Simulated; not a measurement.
# CH6S2Si: a short trajectory

Aim: follow CH6S2Si for 30 steps with a Nosé-Hoover thermostat (700 K) and see how far bonds stretch and how energy moves between motion and potential.

The runs use an electronic-structure code, Gaussian basis; BLYP/def2-SVP with D4 dispersion.

**1. Structure used throughout**

An earlier PBE0-D4 in a triple-zeta def2 set relaxation fixed the geometry.

SMILES `C[SiH](S)S`, 10 atoms, charge 0, spin multiplicity 1.

Atoms are counted from 1 here; the program's logs count them from 0.

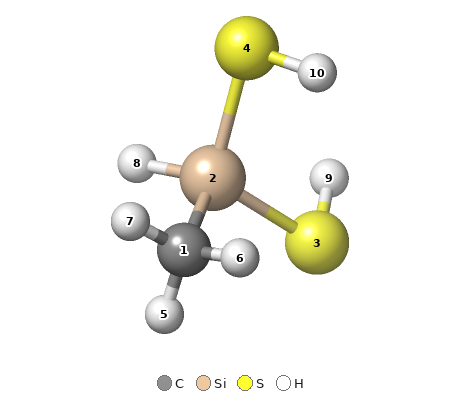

The structure; carbon grey, silicon light orange, sulfur yellow, hydrogen white; atoms are numbered from 1 in the order of the file.

**2. The run**

in.yaml reads:

```yaml
crystal:
  periodic: [false, false, false]
  atoms:
    - {symbol: C, position_ang: [-1.093307, 0.705559, -0.657794]}
    - {symbol: Si, position_ang: [0.068422, -0.568235, 0.040681]}
    - {symbol: S, position_ang: [0.126937, -0.195288, 2.145766]}
    - {symbol: S, position_ang: [2.013375, -0.522792, -0.844832]}
    - {symbol: H, position_ang: [-2.083977, 0.610118, -0.206250]}
    - {symbol: H, position_ang: [-0.722729, 1.714974, -0.465861]}
    - {symbol: H, position_ang: [-1.186571, 0.572483, -1.737485]}
    - {symbol: H, position_ang: [-0.388336, -1.949417, -0.254238]}
    - {symbol: H, position_ang: [1.052457, -1.136472, 2.395084]}
    - {symbol: H, position_ang: [2.296929, 0.717968, -0.412270]}
basis:
  gaussian: {orbitals: def2-SVP}
hamiltonian: {xc: {name: BLYP}, dispersion: d4}
md: {timestep: 1 fs, n_steps: 30, ensemble: nvt_nose_hoover, temperature: 700, initial_velocities: maxwell_boltzmann, seed: 819}
```

Launch:

```sh
$ dft run in.yaml --threads 2 --pin off --events-out ev --progress --plain --max-ram 4352MiB
```

What it wrote, shortened:

```text
Functional definition: BLYP
  name "BLYP"
  cite "Becke, Phys. Rev. A 38, 3098 (1988) doi:10.1103/PhysRevA.38.3098"
  cite "Lee, Yang & Parr, Phys. Rev. B 37, 785 (1988) doi:10.1103/PhysRevB.37.785"
[...]
1112 factors; their error is unknown
[...]
mean field -30673.59942759 eV, -1127.2339876515 hartree, gradient 2.7e-5 eV, S^2 0.000000; 0 other end points of the search recorded, 0 dependent functions left out
[...]
reference -30673.59974622 eV, -1127.2339993608 hartree; 29, 29 occupied and 69, 69 virtual orbitals, 1112 factors
md step     0: t =     0.00 fs  T =   700.0 K  F+E_penalty+E_count = -30674.17303508 eV  E_kin = 0.723856 eV  conserved = -30673.44917909 eV  (27 SCF iters)
[...]
md step     7: t =     7.00 fs  T =   460.5 K  F+E_penalty+E_count = -30673.92057795 eV  E_kin = 0.476223 eV  conserved = -30673.44484744 eV  (29 SCF iters, 3 dispersion substeps)
[...]
md step    14: t =    14.00 fs  T =   317.2 K  F+E_penalty+E_count = -30673.76166186 eV  E_kin = 0.328029 eV  conserved = -30673.43605800 eV  (29 SCF iters, 3 dispersion substeps)
[...]
md step    21: t =    21.00 fs  T =   438.5 K  F+E_penalty+E_count = -30673.88746874 eV  E_kin = 0.453491 eV  conserved = -30673.44031317 eV  (28 SCF iters, 3 dispersion substeps)
[...]
md step    28: t =    28.00 fs  T =   408.1 K  F+E_penalty+E_count = -30673.84910431 eV  E_kin = 0.422019 eV  conserved = -30673.43965363 eV  (30 SCF iters, 3 dispersion substeps)
[...]
md step    29: t =    29.00 fs  T =   366.2 K  F+E_penalty+E_count = -30673.80576265 eV  E_kin = 0.378649 eV  conserved = -30673.44062775 eV  (28 SCF iters, 3 dispersion substeps)
[...]
md step    30: t =    30.00 fs  T =   296.5 K  F+E_penalty+E_count = -30673.72992555 eV  E_kin = 0.306641 eV  conserved = -30673.43764186 eV  (28 SCF iters, 3 dispersion substeps)
Total energy: -30673.73024317 eV, -1127.2387950356 hartree
Atom 0 at    -1.102766     0.796888    -0.682631 Å, force     1.639735     0.068699    -1.076160 eV/Å
Atom 1 at    -0.019578    -0.650853     0.013627 Å, force     1.277953     2.192496     0.095626 eV/Å
Atom 2 at     0.168605    -0.194160     2.157137 Å, force    -0.297960    -0.392446    -0.227480 eV/Å
Atom 3 at     2.064844    -0.495142    -0.786455 Å, force    -0.633720     1.450260    -0.947065 eV/Å
Atom 4 at    -1.928263     0.960516    -0.041945 Å, force    -1.537164     0.118762     1.197847 eV/Å
Atom 5 at    -0.562612     1.822216    -0.713417 Å, force    -0.336202    -1.454865    -0.158109 eV/Å
Atom 6 at    -1.522453     0.514490    -1.680738 Å, force     0.292961     0.304105     0.150584 eV/Å
Atom 7 at    -0.312158    -2.028093    -0.315203 Å, force    -0.660343    -0.824581    -0.044185 eV/Å
Atom 8 at     1.025543    -1.244607     2.318287 Å, force     0.026723     0.072832     0.152406 eV/Å
Atom 9 at     1.870013     0.803517    -1.416650 Å, force     0.228017    -1.535262     0.856536 eV/Å
Dipole moment:    -0.310960     0.061031    -0.174657 e Å
```

Run time: 61 s. Hardware: 2 threads of Arm Neoverse V1, shared host.

**3. The trajectory**

One row in 2; energies are counted from the first frame:

```tsv
time (fs)	T (K)	potential (meV)	conserved (meV)	C1–H5 (Å)
0.0	700	0.0	0.00	1.093
2.0	546	171.6	12.17	1.196
4.0	385	341.2	15.56	1.218
6.0	448	269.6	8.63	1.145
8.0	400	320.0	9.11	1.039
10.0	353	370.4	10.82	1.036
12.0	381	340.8	8.82	1.140
14.0	317	411.4	13.12	1.214
16.0	357	369.9	12.02	1.192
18.0	416	304.9	6.55	1.094
20.0	373	360.3	16.87	1.022
22.0	494	223.2	2.57	1.079
24.0	402	332.1	14.99	1.181
26.0	412	318.6	9.91	1.215
28.0	408	323.9	9.52	1.157
30.0	297	443.1	11.54	1.058
```

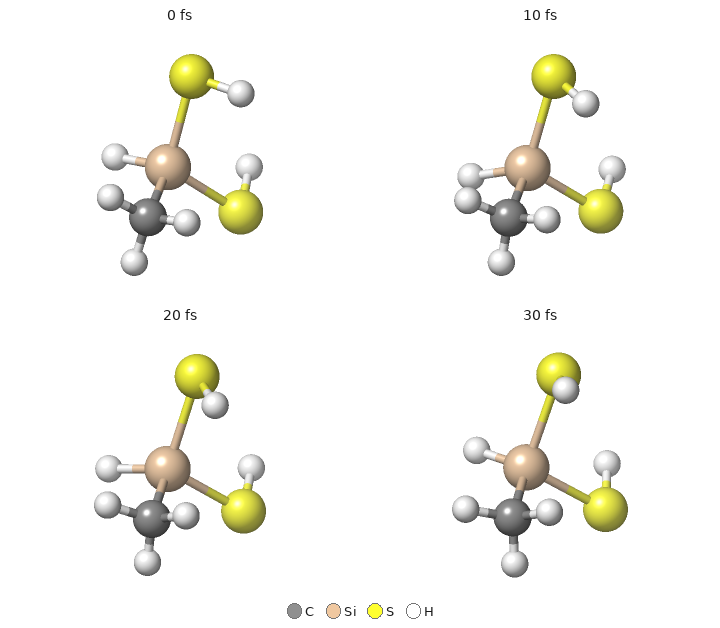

Four frames; sticks are those of the first frame.

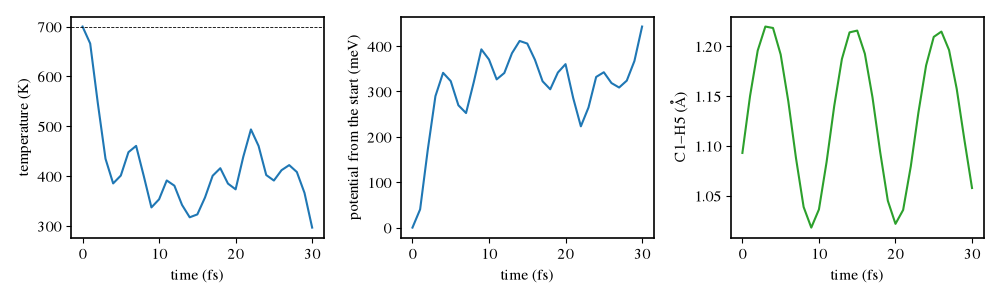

Temperature (the set value dashed), potential energy and the bond that swings most.

Positions (Å) and forces (eV/Å) at 30.0 fs:

```xyz
10

C    -1.103    0.797   -0.683    1.640    0.069   -1.076
Si   -0.020   -0.651    0.014    1.278    2.192    0.096
S     0.169   -0.194    2.157   -0.298   -0.392   -0.227
S     2.065   -0.495   -0.786   -0.634    1.450   -0.947
H    -1.928    0.961   -0.042   -1.537    0.119    1.198
H    -0.563    1.822   -0.713   -0.336   -1.455   -0.158
H    -1.522    0.514   -1.681    0.293    0.304    0.151
H    -0.312   -2.028   -0.315   -0.660   -0.825   -0.044
H     1.026   -1.245    2.318    0.027    0.073    0.152
H     1.870    0.804   -1.417    0.228   -1.535    0.857
```

**4. Results**

| quantity | value |
| --- | --- |
| length | 30 steps of 1.0 fs |
| temperature, first and last frame | 700, 297 K |
| temperature, second half | mean 397 K, from 297 to 494 K |
| swing of the potential | 443 meV |
| largest change of the conserved energy | 16.87 meV |
| range of C1–H5 | 1.018 to 1.220 Å |

In words: From 700 K at the start the temperature swings between 297 and 700 K: with 10 atoms it has no steady value yet; starting near a minimum, about half of the kinetic energy flows into the potential. The conserved energy moves by 16.87 meV, 3.8 % of the potential's swing. C1–H5 swings most, by 0.20 Å; no bond breaks. A run of 30 fs gives no averages.
